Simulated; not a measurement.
# TiSi2: varying the input

The task: vary one input for TiSi2 at random, run each variation, and where one fails, undo its changes one group at a time.

Method: DFT PBE, scalar-relativistic, plane waves, PAW for the reference; the trials change it, as their inputs show.

4 further runs of the same task are left out: 1 for a known fault of the program, 3 set aside as unsound or not needed.

## (1) The structure to begin with

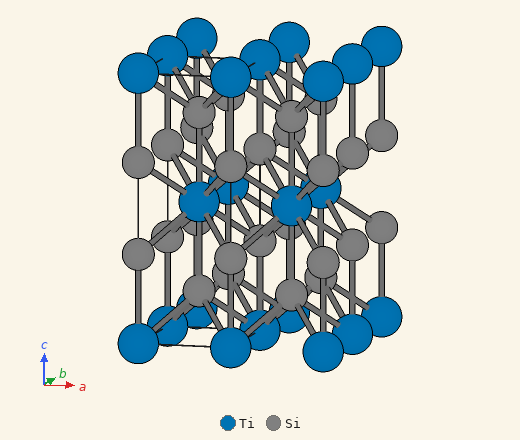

Start, viewed slightly off an axis; titanium blue, silicon grey. 2×2×1 cells are drawn. Atoms on the faces are drawn again on the opposite ones. The cell drawn here is the conventional one.

As a file:

```
Ti Si
1.0
    -1.47287    1.71213    4.21208
     1.47287   -1.71213    4.21208
     1.47287    1.71213   -4.21208
Ti Si
1 2
Direct
  0.00000 0.00000 0.00000
  0.32992 0.32992 0.00000
  0.67008 0.67008 0.00000
```

The structure comes from the Materials Project (structure only); it is used as listed.

## (2) The reference input

input.yaml

```yaml
crystal:
  lattice:
    - [-1.472872, 1.71213, 4.212083]
    - [1.472872, -1.71213, 4.212083]
    - [1.472872, 1.71213, -4.212083]
  atoms:
    - { symbol: Ti, position: [0.0, 0.0, 0.0] }
    - { symbol: Si, position: [0.329922, 0.329922, 0.0] }
    - { symbol: Si, position: [0.670078, 0.670078, 0.0] }
basis:
  ecutwfc: 420
kpoints:
  mp_grid: { grid: [6, 6, 6] }
hamiltonian:
  xc: pbe
scf:
  occupations: { method: gaussian, width: 0.1 }
output:
  forces: true
  stress: true
  eigenvalues: true
```

It was run beforehand and gave: -1257.4850 eV/atom at zero smearing, pressure 0.44 GPa, largest force 0.171 eV/Å, no gap on the mesh, in 6 SCF cycles and 3.5 s.

Settings here are deliberately varied, not converged. Energies are extrapolated to zero smearing. Many trials also carry a cap on SCF cycles, which stays when other changes are undone.

## (3) Trial 1

Edit input.yaml of step 2 so:

```diff
@@ -12,7 +12,13 @@
 kpoints:
-  mp_grid: { grid: [6, 6, 6] }
+  mp_grid: { grid: [7, 6, 3] }
 hamiltonian:
-  xc: pbe
+  xc: lda
 scf:
   occupations: { method: gaussian, width: 0.1 }
+  mixing:
+    algorithm: broyden
+    beta: 0.16
+    preconditioner: kerker
+    globalisation: backtrack
+  max_iter: 97
 output:
```

Command:

```sh
$ dft run input.yaml --threads 1 --pin off --max-ram 1331MiB --backend cpu --events-out ev --progress --plain --runs-dir out
```

The program printed, shortened:

```text
Warning: crystal.symmetry: narrowed to the stabiliser of the k-point mesh — unitary ops 8 → 2; excluded 6 operations that carry a point of the 7×6×3 mesh (shift [0, 0, 0]) off the mesh (the run samples exactly the mesh kpoints.mp_grid names, as under crystal.symmetry.detect: false, and [...]
Warning: RAYON_NUM_THREADS=1 ignored (pool sized by the plan → 1); use --threads N
[...]
Pseudopotentials: kind: paw
Pseudopotential: Ti, paw, valence charge 12, recommended cutoff 420 eV (normal), Ti.paw
Pseudopotential: Si, paw, valence charge 4, recommended cutoff 420 eV (normal), Si.paw
Functional definition: SPW92
[...]
Crystal: 3 atoms, lattice volume = 42.487 Å³
Basis set: ecut = 420 eV, 839 PW (Γ), FFT grids on a1+a3, a2+a3, a3
Bands: 14, of which v1, the nominal top of the filled ones, is band 10 counted from 1 (9 counted from 0)
Symmetry: 2 space group operations
k-points: 64 of 126
[...]
SCF iter   1: F=—  HF=-3669.035984 eV  |F-HF|=—  |Δ(HF+E_count)|=         —  Δρ=6.43e-3  dr2=1.81e-2  ethr=2.79e-5  ⟨swp⟩=1.1  Hψ=6407  notcnv=0
[...]
SCF iter   8: F=-3669.031013 eV  HF=-3669.031013 eV  |F-HF|=6.22e-8  |Δ(HF+E_count)|=   1.08e-7  Δρ=1.25e-5  dr2=6.94e-8  ethr=1.50e-10  ⟨swp⟩=2.4  Hψ=3168  notcnv=0
[...]
SCF converged after 8 iterations
Stability not checked: this state was not tested for a lower state beside it, because the mixer in use, unlike msr1, does not test its closes by its own steps (another_mixer; see scf.mixing.algorithm and scf.lower_state_search)
Free energy (F): -3669.031013 eV
[...]
E sigma→0 (E₀):  -3669.026779 eV
Entropy (-TS):   -0.008468 eV (-2.823 meV/atom)
Fermi energy:    12.112985 eV
[...]
--- Forces (eV/Å), atoms counted from 1 ---
  atom   1  Ti     0.00000000     0.00000000     0.00000000
  atom   2  Si    -0.02524550     0.03375205     0.02303252
  atom   3  Si     0.02524550    -0.03375205    -0.02303252
[...]
--- Stress (GPa, compression-positive) ---
       -3.830479      -0.730520      -0.100165
       -0.730522      -8.854476       0.114173
       -0.100166       0.114174      -6.727899
  P = ⅓ Tr σ = -6.4710 GPa (-64.710 kbar)
--- Band table (eV; the first three rows and the last of 64) ---
  k-point 0: bands = ["-43.5221", "-20.1653", "-20.1560", "-19.8788", "-0.3302", "7.4593", "8.0405", "10.0306", "11.5221", "12.8984", "14.2431", "14.5100", "15.3159", "15.8998"]
[...]
```

It took 5.1 s on 1 thread of an x86-64 CPU, shared host; peak memory 0.34 GiB.

The run converges in 8 SCF iterations on 64 irreducible k-points: pressure -6.47 GPa, largest force 0.048 eV/Å, no gap on the mesh. It warns that the mesh lowers the symmetry.

## (4) Trial 2

Edit input.yaml of step 2 so:

```diff
@@ -10,9 +10,10 @@
 basis:
-  ecutwfc: 420
+  ecutwfc: "0.4 keV"
 kpoints:
-  mp_grid: { grid: [6, 6, 6] }
+  mp_grid: { grid: [2, 2, 2], shift: [0, 0, 0.5] }
 hamiltonian:
-  xc: pbe
+  xc: blyp
 scf:
-  occupations: { method: gaussian, width: 0.1 }
+  occupations: { method: tetrahedron_uncorrected }
+  max_iter: 40
 output:
@@ -21 +22,2 @@
   eigenvalues: true
+accuracy: high
```

Command:

```sh
$ dft run input.yaml --threads 1 --pin off --max-ram 1331MiB --backend cpu --events-out ev --progress --plain --runs-dir out
```

The program printed:

```text
Error: YAML parse error: error: line 11 column 12: unknown unit factor `keV`
  --> <input>:11:12
   |
 9 |     - { symbol: Si, position: [0.670078, 0.670078, 0.0] }
10 | basis:
11 |   ecutwfc: "0.4 keV"
   |            ^ unknown unit factor `keV`
12 | kpoints:
13 |   mp_grid: { grid: [2, 2, 2], shift: [0, 0, 0.5] }
   |
```

Wall time 0.02 s (1 thread, shared host); peak memory 0.05 GiB.

The program refuses the input.

## (5) Trial 2, with the wavefunction cutoff set back

Edit input.yaml of step 4 so:

```diff
@@ -10,3 +10,3 @@
 basis:
-  ecutwfc: "0.4 keV"
+  ecutwfc: 420
 kpoints:
```

Command:

```sh
$ dft run input.yaml --threads 1 --pin off --max-ram 1331MiB --backend cpu --events-out ev --progress --plain --runs-dir out
```

The program printed, shortened:

```text
Warning: crystal.symmetry: narrowed to the stabiliser of the k-point mesh — unitary ops 8 → 4; excluded 4 operations that carry a point of the 2×2×2 mesh (shift [0, 0, 0.5]) off the mesh (the run samples exactly the mesh kpoints.mp_grid names, as under crystal.symmetry.detect: false, and [...]
Warning: RAYON_NUM_THREADS=1 ignored (pool sized by the plan → 1); use --threads N
[...]
band count auto-derived: 18 (N_el = 20.0; filled up to band 10; 14 by the electrons, moments and atoms)
[...]
Pseudopotentials: kind: paw
Pseudopotential: Ti, paw, valence charge 12, recommended cutoff 420 eV (normal), Ti.paw
Pseudopotential: Si, paw, valence charge 4, recommended cutoff 420 eV (normal), Si.paw
Functional definition: BLYP
[...]
Crystal: 3 atoms, lattice volume = 42.487 Å³
Basis set: ecut = 420 eV, 839 PW (Γ), FFT grids on a1+a3, a2+a3, a3, exchange–correlation on 54×48×72 points (8 copies of the dense FFT grid, shifted against one another)
Bands: 18, of which v1, the nominal top of the filled ones, is band 10 counted from 1 (9 counted from 0)
Symmetry: 4 space group operations
k-points: 3 of 8
[...]
SCF iter   1: F=—  HF=-3784.333954 eV  |F-HF|=—  |Δ(HF+E_count)|=         —  Δρ=1.82e-2  dr2=1.01e-1  ethr=1.77e-3  ⟨swp⟩=5.7  Hψ=292  notcnv=0
[...]
SCF iter  11: F=-3784.321317 eV  HF=-3784.321317 eV  |F-HF|=0.00e0  |Δ(HF+E_count)|=   7.85e-8  Δρ=4.98e-8  dr2=9.69e-13  ethr=1.00e-12  ⟨swp⟩=5.0  Hψ=177  notcnv=0
[...]
SCF converged after 11 iterations
Free energy (F): -3784.321317 eV
[...]
E sigma→0 (E₀):  -3784.321317 eV
Entropy (-TS):   -0.030971 eV (-10.324 meV/atom)
Fermi energy:    12.696452 eV
[...]
--- Forces (eV/Å), atoms counted from 1 ---
  atom   1  Ti     0.00000000     0.00000000     0.00000000
  atom   2  Si     0.00000000     0.00000000    -0.44833835
  atom   3  Si    -0.00000000     0.00000000     0.44833835
[...]
--- Stress (GPa, compression-positive) ---
       30.411328       8.960471       0.000000
        8.960471      -4.911504      -0.000000
        0.000000      -0.000000       6.794553
  P = ⅓ Tr σ = 10.7648 GPa (107.648 kbar)
--- Band table (eV) ---
  k-point 0: bands = ["-43.4038", "-19.8520", "-19.8148", "-19.7354", "2.2333", "8.0384", "9.1098", "9.7606", "11.4137", "12.2082", "12.3669", "15.7369", "16.1622", "16.3686", "16.6735", "17.6255", "18.6677", "20.3932"]
[...]
```

Wall time 2 s (1 thread of an x86-64 CPU, shared host); peak memory 0.29 GiB.

The run converges in 11 SCF iterations on 3 irreducible k-points: pressure 10.76 GPa, largest force 0.448 eV/Å, no gap on the mesh. It warns that the mesh lowers the symmetry. Forces of this functional on these PAW sets can be off by 10 %.

## (6) Trial 3

input.yaml

```yaml
crystal:
  lattice:
    - [-1.472872, 1.71213, 4.212083]
    - [1.472872, -1.71213, 4.212083]
    - [1.472872, 1.71213, -4.212083]
  atoms:
    - { symbol: Ti, position: [0.454, 0.122, 0.151] }
    - { symbol: Si, position: [0.783922, 0.451922, 0.151] }
    - { symbol: Si, position: [1.124078, 0.792078, 0.151] }
basis:
  ecutwfc: 420
kpoints:
  mp_grid: { kspacing: 1.2 }
hamiltonian:
  xc: pbe
  vdw: d3
scf:
  occupations: { method: gaussian, width: 0.1 }
  max_iter: 52
output:
  forces: true
  stress: true
  eigenvalues: true
```

Command:

```sh
$ dft run input.yaml --threads 1 --pin off --max-ram 1331MiB --backend cpu --events-out ev --progress --plain --runs-dir out
```

The program printed:

```text
Error: YAML parse error: error: line 16 column 3: unknown field `vdw`, expected one of xc, dispersion, noncollinear_xc, pseudopotentials, hubbard, deformation_potential_offset, integrals
  --> <input>:16:3
   |
14 | hamiltonian:
15 |   xc: pbe
16 |   vdw: d3
   |   ^ unknown field `vdw`, expected one of xc, dispersion, noncollinear_xc, pseudopotentials, hubbard, deformation_potential_offset, integrals
17 | scf:
18 |   occupations: { method: gaussian, width: 0.1 }
   |
```

It took 0.02 s on 1 thread, shared host; peak memory 0.05 GiB.

The program refuses the input.

## (7) Trial 3, without the unknown key

Edit input.yaml of step 6 so:

```diff
@@ -15,3 +15,2 @@
   xc: pbe
-  vdw: d3
 scf:
```

Command:

```sh
$ dft run input.yaml --threads 1 --pin off --max-ram 1331MiB --backend cpu --events-out ev --progress --plain --runs-dir out
```

The program printed, shortened:

```text
[...]
SCF converged after 6 iterations
Free energy (F): -3772.533169 eV
[...]
E sigma→0 (E₀):  -3772.524275 eV
Entropy (-TS):   -0.017788 eV (-5.929 meV/atom)
Fermi energy:    12.146322 eV
[...]
--- Forces (eV/Å), atoms counted from 1 ---
  atom   1  Ti     0.00000000     0.00000000    -0.00000000
  atom   2  Si     0.00000000     0.00000000     0.14287292
  atom   3  Si    -0.00000000     0.00000000    -0.14287292
[...]
--- Stress (GPa, compression-positive) ---
       -3.282562       0.000000       0.000000
        0.000000      -0.709171      -0.000000
        0.000000      -0.000000       4.116934
  P = ⅓ Tr σ = 0.0417 GPa (0.417 kbar)
--- Band table (eV; the first three rows and the last of 8) ---
  k-point 0: bands = ["-43.8137", "-20.1524", "-20.1244", "-19.8803", "-0.1488", "7.6848", "8.2825", "10.2681", "11.7997", "13.1940", "14.4524", "14.8276", "15.5590", "16.2078"]
[...]
```

It took 1.4 s on 1 thread of an x86-64 CPU, shared host; peak memory 0.3 GiB.

The run converges in 6 SCF iterations on 8 irreducible k-points: energy 23.1 meV per atom below the reference, pressure 0.04 GPa, largest force 0.143 eV/Å, no gap on the mesh.

## (8) Trial 4

Edit input.yaml of step 2 so:

```diff
@@ -18,4 +18,4 @@
 output:
-  forces: true
-  stress: true
+  forces: false
+  stress: false
   eigenvalues: true
```

Command:

```sh
$ dft run input.yaml --threads 1 --pin off --max-ram 1331MiB --backend cpu --events-out ev --progress --plain --runs-dir out
```

The program printed, shortened:

```text
[...]
SCF converged after 6 iterations
Free energy (F): -3772.459870 eV
[...]
E sigma→0 (E₀):  -3772.455058 eV
Entropy (-TS):   -0.009623 eV (-3.208 meV/atom)
Fermi energy:    12.334254 eV
[...]
--- Band table (eV; the first three rows and the last of 46) ---
  k-point 0: bands = ["-43.8519", "-20.1805", "-20.1770", "-19.9125", "-0.1291", "7.6632", "8.2703", "10.2822", "11.7676", "13.1865", "14.4980", "14.7967", "15.5394", "16.1800"]
[...]
```

Run time: 2.9 s. Hardware: 1 thread of an x86-64 CPU, shared host; peak memory 0.32 GiB.

The run converges in 6 SCF iterations on 46 irreducible k-points: energy 0.01 meV per atom below the reference, no gap on the mesh.

## (9) Trial 5

Edit input.yaml of step 2 so:

```diff
@@ -16,3 +16,9 @@
 scf:
-  occupations: { method: gaussian, width: 0.1 }
+  occupations: { method: methfessel_paxton, width: "0.02 Ry" }
+  mixing:
+    algorithm: broyden
+    beta: 0.088
+    ndim: 1
+    preconditioner: local_kerker
+  max_iter: 57
 output:
@@ -21 +27,2 @@
   eigenvalues: true
+accuracy: medium
```

Command:

```sh
$ dft run input.yaml --threads 1 --pin off --max-ram 1331MiB --backend cpu --events-out ev --progress --plain --runs-dir out
```

The program printed, shortened:

```text
Warning: RAYON_NUM_THREADS=1 ignored (pool sized by the plan → 1); use --threads N
[...]
Pseudopotentials: kind: paw
Pseudopotential: Ti, paw, valence charge 12, recommended cutoff 420 eV (normal), Ti.paw
Pseudopotential: Si, paw, valence charge 4, recommended cutoff 420 eV (normal), Si.paw
Functional definition: PBE
[...]
Crystal: 3 atoms, lattice volume = 42.487 Å³
Basis set: ecut = 420 eV, 839 PW (Γ), FFT grids on a1+a3, a2+a3, a3, exchange–correlation on 48×40×64 points (8 copies of the dense FFT grid, shifted against one another)
Bands: 14, of which v1, the nominal top of the filled ones, is band 10 counted from 1 (9 counted from 0)
Symmetry: 8 space group operations
Space group: Immm (ITA 71), of the structure as read, at distance tolerance 3.5e-5 Å
k-points: 46 of 216
[...]
SCF converged after 23 iterations
Stability not checked: this state was not tested for a lower state beside it, because cold or Methfessel-Paxton smearing, or corrected tetrahedra, fill the levels in a way that the test cannot read (fill_not_monotonic; see scf.lower_state_search)
Free energy (F): -3772.456115 eV
[...]
E sigma→0 (E₀):  -3772.456782 eV
Entropy (-TS):   0.002670 eV (0.890 meV/atom)
Fermi energy:    12.324780 eV
[...]
--- Forces (eV/Å), atoms counted from 1 ---
  atom   1  Ti     0.00000000     0.00000000    -0.00000000
  atom   2  Si     0.00000000     0.00000000    -0.16562120
  atom   3  Si    -0.00000000     0.00000000     0.16562120
[...]
--- Stress (GPa, compression-positive) ---
        3.072444      -0.000000       0.000000
       -0.000000      -0.875798      -0.000000
        0.000000      -0.000000      -0.970124
  P = ⅓ Tr σ = 0.4088 GPa (4.088 kbar)
--- Band table (eV; the first three rows and the last of 46) ---
  k-point 0: bands = ["-43.8552", "-20.1856", "-20.1787", "-19.9145", "-0.1297", "7.6631", "8.2707", "10.2810", "11.7667", "13.1859", "14.4968", "14.7943", "15.5399", "16.1782"]
[...]
```

It took 6.7 s on 1 thread of an x86-64 CPU, shared host; peak memory 0.33 GiB.

The run converges in 23 SCF iterations on 46 irreducible k-points: energy 0.58 meV per atom below the reference, pressure 0.41 GPa, largest force 0.166 eV/Å, no gap on the mesh.

## (10) Trial 6

input.yaml

```yaml
crystal:
  lattice:
    - [-1.472872, 1.71213, 4.212083]
    - [1.472872, -1.71213, 4.212083]
    - [1.472872, 1.71213, -4.212083]
  atoms:
    - { symbol: Ti, position: [0.653, 0.357, 0.156] }
    - { symbol: Si, position: [0.982922, 0.686922, 0.156] }
    - { symbol: Si, position: [1.323078, 1.027078, 0.156] }
total_charge: -2
basis:
  ecutwfc: "28 Ry"
kpoints:
  mp_grid: { kspacing: 0.72 }
hamiltonian:
  xc: pbe
scf:
  occupations: { method: gaussian, width: 0.1 }
output:
  forces: false
  stress: false
  eigenvalues: true
  dos: { projected: true }
```

Command:

```sh
$ dft run input.yaml --threads 1 --pin off --max-ram 1331MiB --backend cpu --events-out ev --progress --plain --runs-dir out
```

The program printed, shortened:

```text
Warning: basis.ecutwfc = 380.959407443832 eV is below the records' recommended 420 eV, and the density's cutoff is lower with it unless basis.ecutrho_ratio is high enough to keep the records' density cutoff: compare with a run at a higher cutoff
Warning: RAYON_NUM_THREADS=1 ignored (pool sized by the plan → 1); use --threads N
[...]
Pseudopotentials: kind: paw
Pseudopotential: Ti, paw, valence charge 12, recommended cutoff 420 eV (normal), Ti.paw
Pseudopotential: Si, paw, valence charge 4, recommended cutoff 420 eV (normal), Si.paw
Functional definition: PBE
[...]
Crystal: 3 atoms, lattice volume = 42.487 Å³
Basis set: ecut = 380.959407443832 eV, 737 PW (Γ), FFT grids on a1+a3, a2+a3, a3
Bands: 15, of which v1, the nominal top of the filled ones, is band 11 counted from 1 (10 counted from 0)
Symmetry: 8 space group operations
Space group: Immm (ITA 71), of the structure as read, at distance tolerance 3.5e-5 Å
k-points: 18 of 64
[...]
SCF iter   1: F=—  HF=-3760.258187 eV  |F-HF|=—  |Δ(HF+E_count)|=         —  Δρ=2.73e-1  dr2=5.34e1  ethr=1.77e-3  ⟨swp⟩=5.4  Hψ=1617  notcnv=0
[...]
SCF iter  11: F=-3745.903445 eV  HF=-3745.903445 eV  |F-HF|=1.62e-10  |Δ(HF+E_count)|=   1.11e-8  Δρ=1.11e-6  dr2=4.09e-10  ethr=4.55e-10  ⟨swp⟩=5.2  Hψ=1087  notcnv=0
[...]
SCF converged after 11 iterations
Free energy (F): -3745.903445 eV
[...]
E sigma→0 (E₀):  -3745.896514 eV
Entropy (-TS):   -0.013861 eV (-4.620 meV/atom)
Fermi energy:    14.117020 eV
[...]
--- Band table (eV; the first three rows and the last of 18) ---
  k-point 0: bands = ["-42.7252", "-19.1643", "-19.0834", "-18.8970", "-0.6967", "7.2579", "7.8090", "9.9465", "11.9464", "13.1390", "13.8714", "15.1439", "15.4482", "16.7139", "16.9196"]
[...]
```

Run time: 2.7 s. Hardware: 1 thread of an x86-64 CPU, shared host; peak memory 0.3 GiB.

The run converges in 11 SCF iterations on 18 irreducible k-points: no gap on the mesh. It warns that the cutoff lies under the recommended one.

## (11) The trials side by side

| trial | keys drawn | first outcome | set back | last run, energy against the reference (per atom) | its CPU time |
| --- | --- | --- | --- | --- | --- |
| 1 | the k-points, the mixing, the functional | converged | none | n/a | 5.1 s |
| 2 | the wavefunction cutoff, the SCF limits, the k-points, the occupations, the functional, the grid and accuracy keys | refused | the wavefunction cutoff | n/a | 1.9 s |
| 3 | the structure, the k-points, an unknown key | refused | an unknown key | -23.1 meV | 1.3 s |
| 4 | the outputs asked | converged | none | -0.01 meV | 2.9 s |
| 5 | the mixing, the occupations, the grid and accuracy keys | converged | none | -0.58 meV | 6.7 s |
| 6 | the structure, the charge, the wavefunction cutoff, the k-points, the outputs asked, the task | converged | none | n/a | 2.7 s |

Of the 6 drawn inputs in this table 4 converged at once. Energies (at zero smearing) are compared only where functional, U, dispersion, potentials, charge, fields and number of atoms are the reference's. The inputs are trials, many of them unsound on purpose. Their numbers show the effect of the settings and aren't properties of the material.
